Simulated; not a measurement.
Geometry relaxation, with input and output: AlN

The run: geometry relaxation of AlN (P6₃mc, 4 atoms in the cell). Method and program: DFT r2SCAN, scalar-relativistic, plane waves, PAW, no spin polarisation.

The structure was made by swapping elements on the sites of another compound; it need not be a known phase. It belongs to a series of runs on one base structure; here: C -> N, Si -> Al on all its sites, cell and atoms relaxed.

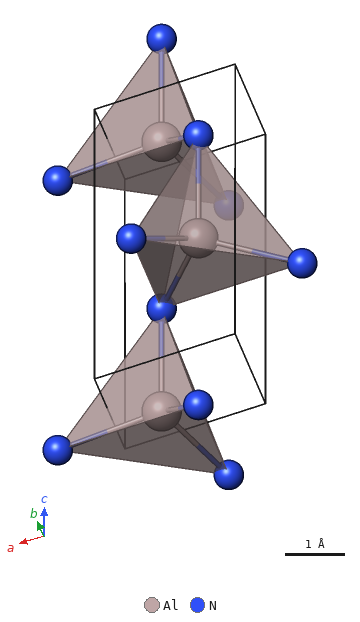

Fig. 1: The structure as given in the input (polyhedral view of the cell of the calculation, seen at an oblique angle; polyhedra are completed across the faces of the cell). An atom can appear more than once, as a periodic image.

## Input
```yaml
crystal:
  lattice:
    - [3.104009297, 0.0, 0.0]
    - [-1.5520046485, 2.6881509048, 0.0]
    - [0.0, 0.0, 4.977794264]
  atoms:
    - { symbol: Al, position: [0.3333333333, 0.6666666667, 0.4968853928] }
    - { symbol: Al, position: [0.6666666667, 0.3333333333, 0.9968853928] }
    - { symbol: "N", position: [0.3333333333, 0.6666666667, 0.8781146072] }
    - { symbol: "N", position: [0.6666666667, 0.3333333333, 0.3781146072] }
basis:
  ecutwfc: 500
kpoints:
  mp_grid: { grid: [12, 12, 6] }
hamiltonian:
  xc: r2scan
scf:
  occupations: { method: gaussian, width: 0.02 }
output:
  forces: true
  stress: true
  eigenvalues: true
  write_density: true
  write_potential: true
  elf: true
  volumetric_format: npy
relax:
  adjacent_minimum: "off"
  f_tol: 0.01
  max_steps: 60
  cell: { stress_tol: 0.1 }
```

Hardware: 1 thread of Intel Xeon @ 2.50GHz (Skylake/Cascade Lake), 189 GiB of memory available, shared host.

Command:
```bash
dft run input.yaml --threads 1 --pin off --max-ram 2560MiB --backend cpu --events-out ev --progress --plain --runs-dir out
```

## What the program printed
```
Engine: dft, x86_64-unknown-linux-gnu
Pseudopotentials: kind: paw
Pseudopotential: Al, paw, valence charge 3, recommended cutoff 500 eV (meta_gga), Al.paw
Pseudopotential: N, paw, valence charge 5, recommended cutoff 500 eV (meta_gga), N.paw
Functional definition: r2SCAN
  parameter k0 = 0.174
  parameter k1 = 0.065
  parameter a1 = 4.9479
  exchange = r2scan_x(k0 = k0, k1 = k1, a1 = a1)
  correlation = r2scan_c
Crystal: 4 atoms, lattice volume = 41.535 Å³
Basis set: ecut = 500 eV, 1087 PW (Γ), exchange–correlation on 96×96×160 points (64 copies of the dense FFT grid, shifted against one another)
Bands: 12, of which v1, the nominal top of the filled ones, is band 8 counted from 1 (7 counted from 0)
Symmetry: 12 space group operations
Space group: P63mc (ITA 186), of the structure as read, at distance tolerance 3.5e-5 Å
k-points: 76 of 864 (time reversal used)
Non-local potential: Al, projectors of the file, l = 0: 2, l = 1: 2, l = 2: 1
Non-local potential: N, projectors of the file, l = 0: 2, l = 1: 2, l = 2: 1
PAW form: soft (Blöchl's): semilocal exchange-correlation on the pseudo side does not see the compensation charge
PAW frozen core: Al, regenerated for the run's functional (the file was generated under x = pbe(κ = 0.804, μ = 0.2195149727645171), c = pbe(β = 0.06672455060314922))
PAW frozen core: N, regenerated for the run's functional (the file was generated under x = pbe(κ = 0.804, μ = 0.2195149727645171), c = pbe(β = 0.06672455060314922))
PAW one-centre angular grid: Al, 302 points (default); XC on 160 Gauss nodes
PAW one-centre angular grid: N, 302 points (default); XC on 160 Gauss nodes
Initial density: superposition of atomic densities (neutral atoms: chi_scale 0, normalization atom), corrected by the library's trained network
Initial wavefunctions: pseudopotential atomic-orbital guess
Functional: x = r2scan, c = r2scan; τ floored in thin density (d = 2e-4 eV/Å³)
SCF iter   1: F=—  HF=-1856.827538 eV  |F-HF|=—  |Δ(HF+E_count)|=         —  Δρ=6.55e-3  dr2=1.75e-2  dr2_τ=3.15e-1  ethr=1.77e-3  ⟨swp⟩=6.3  Hψ=6254  notcnv=0
preconditioner: auto → none  [insulator: Δε(μ)=4.807 eV  Ē_g=14.247 eV  σ=0.020 eV  W_gap=1.00  n_scr=2 (ndim 8)  ℏωp=23.0 eV  f_vac=0.000  D(μ)=0.00/eV (n_scr^D=0)  ε∞_Penn≈3.6]
SCF iter   2: F=—  HF=-1856.970587 eV  |F-HF|=—  |Δ(HF+E_count)|=   1.43e-1  Δρ=4.50e-3  dr2=3.81e-3  dr2_τ=2.88e-4  ethr=1.09e-4  ⟨swp⟩=3.0  Hψ=2716  notcnv=0
SCF iter   3: F=—  HF=-1856.970259 eV  |F-HF|=—  |Δ(HF+E_count)|=   3.28e-4  Δρ=6.55e-4  dr2=1.31e-4  dr2_τ=5.90e-5  ethr=2.38e-5  ⟨swp⟩=2.0  Hψ=1216  notcnv=0
SCF iter   4: F=—  HF=-1856.970249 eV  |F-HF|=—  |Δ(HF+E_count)|=   1.02e-5  Δρ=1.84e-4  dr2=1.48e-5  dr2_τ=8.73e-7  ethr=8.17e-7  ⟨swp⟩=2.1  Hψ=1434  notcnv=0
SCF iter   5: F=—  HF=-1856.970245 eV  |F-HF|=—  |Δ(HF+E_count)|=   3.57e-6  Δρ=4.85e-5  dr2=1.15e-6  dr2_τ=1.13e-7  ethr=9.24e-8  ⟨swp⟩=2.0  Hψ=1494  notcnv=0
SCF iter   6: F=—  HF=-1856.970245 eV  |F-HF|=—  |Δ(HF+E_count)|=   9.55e-9  Δρ=2.32e-5  dr2=2.66e-7  dr2_τ=4.95e-9  ethr=7.21e-9  ⟨swp⟩=2.0  Hψ=1439  notcnv=0
SCF iter   7: F=-1856.970245 eV  HF=-1856.970245 eV  |F-HF|=1.10e-8  |Δ(HF+E_count)|=   2.91e-8  Δρ=6.44e-6  dr2=2.03e-8  dr2_τ=4.47e-10  ethr=6.25e-10  ⟨swp⟩=7.2  Hψ=4827  notcnv=0
SCF 1 converged in 7 iterations: F = -1856.970245 eV  dr2 = 2.03e-8
  greatest PAW one-centre occupation: 0.794 electrons in one spin orbital (limit 2), on the N atom at site 3 (counted from 0), in its partial waves of l = 0
relax step   1: F+E_penalty+E_count = -1856.97024529 eV  Δ(F+E_penalty+E_count) = +0.000e0 eV  max|allowed force component| = 1.740e-2 eV/Å  Δτ_max = 0.0000 Å  P = +0.415 GPa  Ω = 41.535 Å³  (7 SCF iters, dr2 threshold 1.00e-7 eV, accepted)
Crystal: 4 atoms, lattice volume = 41.576 Å³
Initial density: handed on by an earlier stage of this run
Initial wavefunctions: those handed on with the density
iter 1 solved again at ethr=1.37e-7 eV; its pass at ethr=3.10e-3 eV (dr2=2.18e-5 eV) is discarded
SCF iter   1: F=—  HF=-1856.970341 eV  |F-HF|=—  |Δ(HF+E_count)|=         —  Δρ=2.19e-4  dr2=2.25e-5  dr2_τ=2.02e-5  ethr=1.37e-7  ⟨swp⟩=2.1  Hψ=6101  notcnv=0
preconditioner: auto → none  [insulator: Δε(μ)=4.890 eV  Ē_g=14.186 eV  σ=0.020 eV  W_gap=1.00  n_scr=2 (ndim 8)  ℏωp=23.0 eV  f_vac=0.000  D(μ)=0.00/eV (n_scr^D=0)  ε∞_Penn≈3.6]
SCF iter   2: F=—  HF=-1856.970341 eV  |F-HF|=—  |Δ(HF+E_count)|=   5.20e-7  Δρ=7.98e-5  dr2=1.55e-6  dr2_τ=8.70e-7  ethr=1.37e-7  ⟨swp⟩=2.0  Hψ=1492  notcnv=0
SCF iter   3: F=-1856.970341 eV  HF=-1856.970341 eV  |F-HF|=6.55e-9  |Δ(HF+E_count)|=   1.57e-7  Δρ=2.82e-5  dr2=2.58e-7  dr2_τ=1.63e-8  ethr=2.50e-9  ⟨swp⟩=9.0  Hψ=6814  notcnv=0
SCF 2 converged in 3 iterations: F = -1856.970341 eV  dr2 = 2.58e-7
relax step   2: F+E_penalty+E_count = -1856.97034066 eV  Δ(F+E_penalty+E_count) = -9.537e-5 eV  max|allowed force component| = 1.191e-2 eV/Å  Δτ_max = 0.0005 Å  P = +0.200 GPa  Ω = 41.576 Å³  energy of the carried Pulay correction = -9.884e-6 eV  (3 SCF iters, dr2 threshold 4.00e-7 eV, accepted)
Crystal: 4 atoms, lattice volume = 41.616 Å³
iter 1 solved again at ethr=1.62e-7 eV; its pass at ethr=3.10e-3 eV (dr2=2.59e-5 eV) is discarded
SCF iter   1: F=—  HF=-1856.970366 eV  |F-HF|=—  |Δ(HF+E_count)|=         —  Δρ=2.29e-4  dr2=2.63e-5  dr2_τ=1.78e-5  ethr=1.62e-7  ⟨swp⟩=1.0  Hψ=5617  notcnv=0
preconditioner: auto → none  [insulator: Δε(μ)=4.879 eV  Ē_g=14.178 eV  σ=0.020 eV  W_gap=1.00  n_scr=2 (ndim 8)  ℏωp=23.0 eV  f_vac=0.000  D(μ)=0.00/eV (n_scr^D=0)  ε∞_Penn≈3.6]
SCF iter   2: F=—  HF=-1856.970365 eV  |F-HF|=—  |Δ(HF+E_count)|=   7.05e-7  Δρ=9.00e-5  dr2=1.84e-6  dr2_τ=9.95e-7  ethr=1.62e-7  ⟨swp⟩=2.0  Hψ=1478  notcnv=0
SCF iter   3: F=—  HF=-1856.970365 eV  |F-HF|=—  |Δ(HF+E_count)|=   1.51e-7  Δρ=3.13e-5  dr2=3.16e-7  dr2_τ=2.59e-8  ethr=9.64e-10  ⟨swp⟩=9.0  Hψ=6806  notcnv=0
SCF iter   4: F=-1856.970365 eV  HF=-1856.970365 eV  |F-HF|=9.29e-10  |Δ(HF+E_count)|=   2.35e-8  Δρ=1.01e-5  dr2=2.89e-8  dr2_τ=1.54e-9  ethr=9.64e-10  ⟨swp⟩=7.2  Hψ=4902  notcnv=0
SCF 3 converged in 4 iterations: F = -1856.970365 eV  dr2 = 2.89e-8
relax step   3: F+E_penalty+E_count = -1856.97036499 eV  Δ(F+E_penalty+E_count) = -2.432e-5 eV  max|allowed force component| = 2.774e-3 eV/Å  Δτ_max = 0.0004 Å  P = -0.011 GPa  Ω = 41.616 Å³  energy of the carried Pulay correction = -1.975e-5 eV  (4 SCF iters, dr2 threshold 1.54e-7 eV, accepted)
Initial wavefunctions: pseudopotential atomic-orbital guess (no wavefunctions were taken with the density)
iter 1 solved again at ethr=6.90e-9 eV; its pass at ethr=3.10e-3 eV (dr2=1.10e-6 eV) is discarded
SCF iter   1: F=—  HF=-1856.970384 eV  |F-HF|=—  |Δ(HF+E_count)|=         —  Δρ=2.29e-5  dr2=3.23e-8  dr2_τ=3.30e-9  ethr=6.90e-9  ⟨swp⟩=3.5  Hψ=9090  notcnv=0
preconditioner: auto → none  [insulator: Δε(μ)=4.880 eV  Ē_g=14.180 eV  σ=0.020 eV  W_gap=1.00  n_scr=2 (ndim 8)  ℏωp=23.0 eV  f_vac=0.000  D(μ)=0.00/eV (n_scr^D=0)  ε∞_Penn≈3.6]
SCF iter   2: F=—  HF=-1856.970385 eV  |F-HF|=—  |Δ(HF+E_count)|=   8.46e-7  Δρ=1.14e-5  dr2=6.79e-9  dr2_τ=1.37e-8  ethr=2.02e-10  ⟨swp⟩=3.0  Hψ=1602  notcnv=0
SCF iter   3: F=—  HF=-1856.970386 eV  |F-HF|=—  |Δ(HF+E_count)|=   2.63e-7  Δρ=1.06e-6  dr2=2.25e-10  dr2_τ=8.53e-11  ethr=4.24e-11  ⟨swp⟩=2.2  Hψ=1477  notcnv=0
SCF iter   4: F=-1856.970386 eV  HF=-1856.970386 eV  |F-HF|=1.77e-11  |Δ(HF+E_count)|=  8.37e-10  Δρ=3.39e-7  dr2=4.39e-11  dr2_τ=8.41e-12  ethr=1.00e-12  ⟨swp⟩=6.1  Hψ=4061  notcnv=0
SCF 4 converged in 4 iterations: F = -1856.970386 eV  dr2 = 4.39e-11
relax step   4: F+E_penalty+E_count = -1856.97038553 eV  Δ(F+E_penalty+E_count) = -2.055e-5 eV  max|allowed force component| = 2.783e-3 eV/Å  Δτ_max = 0.0000 Å  P = -0.011 GPa  Ω = 41.616 Å³  stress off target by 1.78e-2 GPa  SCF on the basis re-selected at this cell (its energy is not comparable with the rows above)  (4 SCF iters)
```

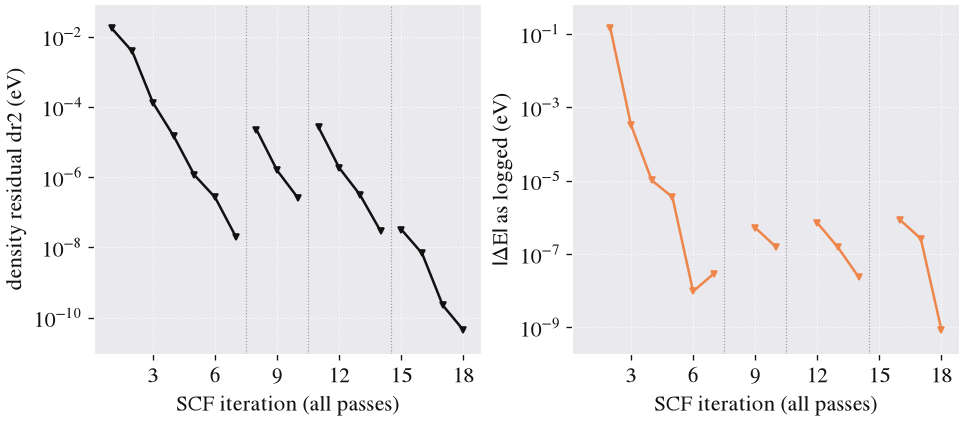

Fig. 2: Convergence of the self-consistent field: density residual dr2 and size of the energy change against the SCF iteration. The dotted lines part the SCF passes of the relaxation: geometry steps, rejected trials and re-solves on a re-selected basis. The passes take 7, 3, 4 and 4 iterations.

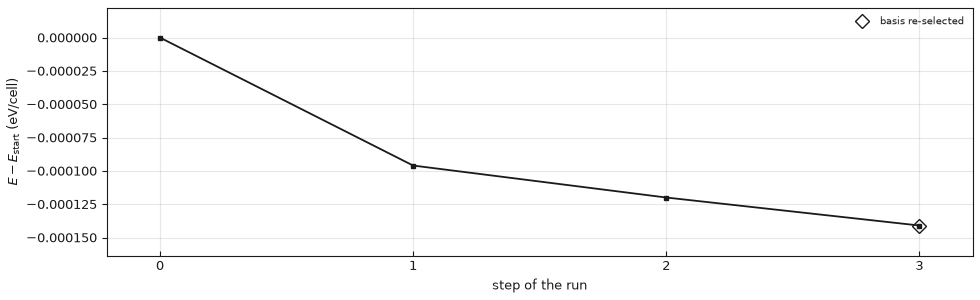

Fig. 3: Progress of the relaxation, step by step (the first geometry is step 0 here and step 1 in the log). The energy falls by 0.1 meV per cell of the calculation in 2 geometry steps. The largest force component goes from 0.017 to 0.0028 eV/Å. The pressure goes from 0.42 to −0.01 GPa. The atoms keep their places relative to the cell (all moves are under 0.005 Å). Cell: a = b 3.104 → 3.107 Å (+0.1 %), c 4.978 → 4.979 Å (0.0 %). Volume +0.2 %. The space group stays P6_3mc (No. 186). A last SCF at the same geometry on a re-selected plane-wave basis shifts the energy by next to nothing (0.0 meV per cell of the calculation). (Atoms are counted from 1 in the order of the input.)

```
basis re-selected at this cell: Δ(F+E_penalty+E_count) = -2.055e-5 eV, ΔP = -0.000 GPa vs the last step (what re-selecting the basis moved, of the pressure what is left beyond the Pulay correction that the steps carried, after the strain that the cell walked since its last selection, with what the two solves' SCF thresholds leave and, on support functions, any second-order correction that the steps lacked; it is no measure of the basis error at this ecutwfc). This SCF's stress stands 1.78e-2 GPa from its target on what of the cell is left free (relax.cell.stress_tol is 1.00e-1 GPa) and its largest allowed force component is 2.78e-3 eV/Å (relax.f_tol is 1.00e-2 eV/Å): within both
SCF converged after 4 iterations
Free energy (F): -1856.970386 eV
Harris-Foulkes:  -1856.970386 eV  (|F-HF|=1.77e-11)
Internal energy: -1856.970386 eV  (E = F + TS)
E sigma→0 (E₀):  -1856.970386 eV
Fermi energy:    9.367045 eV
--- Per-component energies (eV) ---
  E_band       = 23.136809
  E_kinetic    = 321.360495
  E_local      = -448.713398  (includes V_loc(G=0)·N_el)
  E_nonlocal   = 108.521296
  E_hartree    = 157.354452
  E_xc         = -197.822473
  E_vxc        = -238.486546  (∫ρ·V_xc dr)
  E_paw        = -1204.934816  (= ΣΔE_a)
  E_vpaw       = -47.057139  (= ΣTr[D̂ρ^β])
  E_aug_tail   = 0.000038  (compensation charges beyond the density's cutoff)
  E_vtau       = 12.803007  (kinetic-family band-sum trace: ∫τ·v_τ [+ j·A + Jᵃ·Aᵃ] dr)
  E_ewald      = -592.556634
  E_core_change = -0.179345  (= ΣΔE_core)
  E_smearing   = -0.000000  (= −TS)
  E_closure    = -0.000000  (closes the sum)
  Σ components = -1856.970386   (vs F -1856.970386, Δ=0.00e0)
--- Forces (eV/Å), atoms counted from 1 ---
  atom   1  Al     0.00000000     0.00000000    -0.00276115
  atom   2  Al    -0.00000000     0.00000000    -0.00276115
  atom   3  N     -0.00000000     0.00000000     0.00280497
  atom   4  N      0.00000000    -0.00000000     0.00280497
  max |Σ_I F_I| component: 8.76e-5 eV/Å
--- Stress (GPa, compression-positive) ---
       -0.017758       0.000000      -0.000000
        0.000000      -0.017758       0.000000
       -0.000000       0.000000       0.001385
  P = ⅓ Tr σ = -0.0114 GPa (-0.114 kbar)
--- Band table (eV; the first three rows and the last of 76) ---
  k-point 0: bands = ["-9.0533", "-6.9394", "0.8591", "6.0427", "6.0427", "6.7051", "6.7051", "6.9272", "11.8069", "14.4542", "18.5271", "18.9803"]
  k-point 1: bands = ["-8.9465", "-7.1377", "1.2282", "6.0847", "6.0847", "6.3296", "6.6584", "6.6584", "12.3008", "14.5131", "18.3437", "18.9409"]
  k-point 2: bands = ["-8.6377", "-7.6163", "2.2078", "5.0209", "6.2012", "6.2012", "6.5323", "6.5323", "13.2878", "14.5406", "18.0593", "18.9843"]
  k-point 75: bands = ["-6.5485", "-6.5485", "2.0594", "2.0594", "3.0076", "3.0076", "6.1141", "6.1141", "15.0773", "15.0773", "15.5713", "15.5713"]
--- Relaxed structure (3 steps of the walk, 3 accepted, 1 SCFs on fresh bases) ---
  F+E_penalty+E_count = -1856.97038553 eV   max|allowed force component| = 2.783e-3 eV/Å   (the final SCF, on the basis selected at the relaxed cell)
  cell:  # Å, volume = 41.6164 Å³
    - [3.1067584829597483, 0.0, 4.898883135047433e-19]
    - [-1.5533792414798742, 2.690531769665946, -2.4494415675237185e-19]
    - [7.856172464800982e-19, 3.691007814842185e-34, 4.978732213175374]
  atoms:
    - { symbol: Al, position: [0.3333333333333333, 0.6666666666666666, 0.49671789343375244] }
    - { symbol: Al, position: [0.6666666666666666, 0.3333333333333333, 0.9967178934337523] }
    - { symbol: N, position: [0.3333333333333333, 0.6666666666666666, 0.8782821065662475] }
    - { symbol: N, position: [0.6666666666666666, 0.3333333333333333, 0.3782821065662475] }
```

## Trajectory as extended XYZ (Å, eV, eV/Å), 4 frames, from step=1 to step=4
```
4
Lattice="3.1040 0.0000 0.0000 -1.5520 2.6882 0.0000 0.0000 0.0000 4.9778" Properties=species:S:1:pos:R:3:forces:R:3 step=1 energy=-1856.97024 pressure_GPa=0.42
Al    0.0000    1.7921    2.4734    0.0000   0.0000  -0.0174
Al    1.5520    0.8961    4.9623    0.0000   0.0000  -0.0174
N     0.0000    1.7921    4.3711    0.0000   0.0000   0.0174
N     1.5520    0.8961    1.8822    0.0000   0.0000   0.0174
4
Lattice="3.1057 0.0000 0.0000 -1.5528 2.6896 0.0000 0.0000 0.0000 4.9774" Properties=species:S:1:pos:R:3:forces:R:3 step=2 energy=-1856.97034 pressure_GPa=0.20
Al    0.0000    1.7931    2.4727    0.0000   0.0000  -0.0119
Al    1.5528    0.8965    4.9614    0.0000   0.0000  -0.0119
N     0.0000    1.7931    4.3712    0.0000   0.0000   0.0119
N     1.5528    0.8965    1.8825    0.0000   0.0000   0.0119
4
Lattice="3.1068 0.0000 0.0000 -1.5534 2.6905 0.0000 0.0000 0.0000 4.9787" Properties=species:S:1:pos:R:3:forces:R:3 step=3 energy=-1856.97036 pressure_GPa=-0.01
Al    0.0000    1.7937    2.4730    0.0000   0.0000  -0.0028
Al    1.5534    0.8968    4.9624    0.0000   0.0000  -0.0028
N     0.0000    1.7937    4.3727    0.0000   0.0000   0.0028
N     1.5534    0.8968    1.8834    0.0000   0.0000   0.0028
4
Lattice="3.1068 0.0000 0.0000 -1.5534 2.6905 0.0000 0.0000 0.0000 4.9787" Properties=species:S:1:pos:R:3:forces:R:3 step=4 energy=-1856.97039 pressure_GPa=-0.01
Al    0.0000    1.7937    2.4730    0.0000   0.0000  -0.0028
Al    1.5534    0.8968    4.9624    0.0000   0.0000  -0.0028
N     0.0000    1.7937    4.3727    0.0000   0.0000   0.0028
N     1.5534    0.8968    1.8834    0.0000   0.0000   0.0028
```

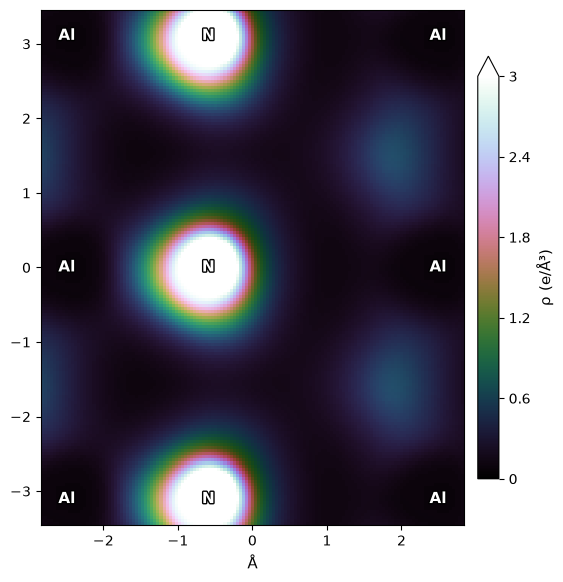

Fig. 4: Valence electron density on the (11̄0) plane of the conventional cell. The section cuts through Al and N sites. Al–N (1.90 Å): ρ is about 0.68 e/Å³ halfway. Away from the nuclei the density in this plane falls to 0.07 e/Å³ at its lowest. In a PAW calculation such maps are meaningful between the atoms, not at the nuclei.

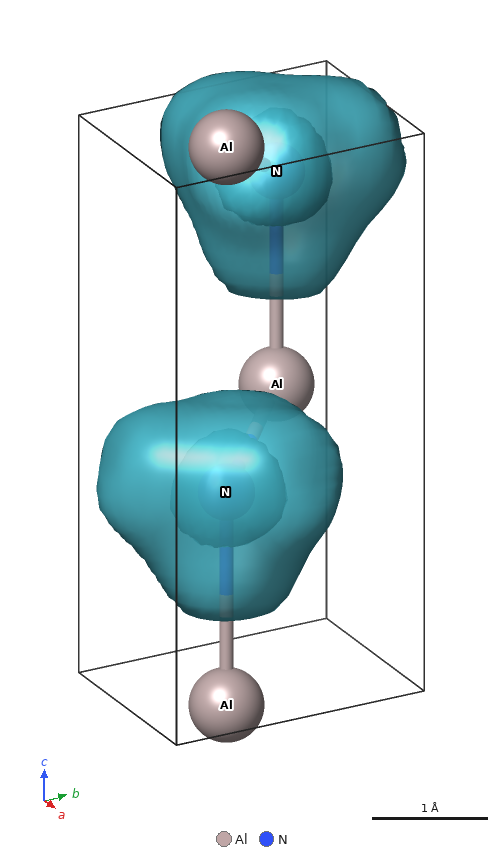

Fig. 5: Isosurface of the electron localisation function at 0.75 (cyan), seen slightly off an axis. Core shells and regions of very low density are left out. Sticks mark near contacts. The outline is the cell set on symmetry axes. Values along the shortest contacts: Al–N (1.89 Å): the ELF is about 0.85 at the midpoint.

## Summary

- outcome: converged
- space group (tolerance 0.01 Å): P6₃mc (186)
- electrons treated: 16
- free energy: −1856.9704 eV
- Fermi energy: 9.367 eV
- gap on the k-point mesh: 4.88 eV
- pressure: −0.01 GPa
- final volume: 41.62 Å³
- largest force (length of the vector) at the end: 0.003 eV/Å
- final cell: a = 3.107 Å, b = 3.107 Å, c = 4.979 Å, α = 90.00°, β = 90.00°, γ = 120.00°
- wall time: 56 s
- peak memory: 0.49 GiB
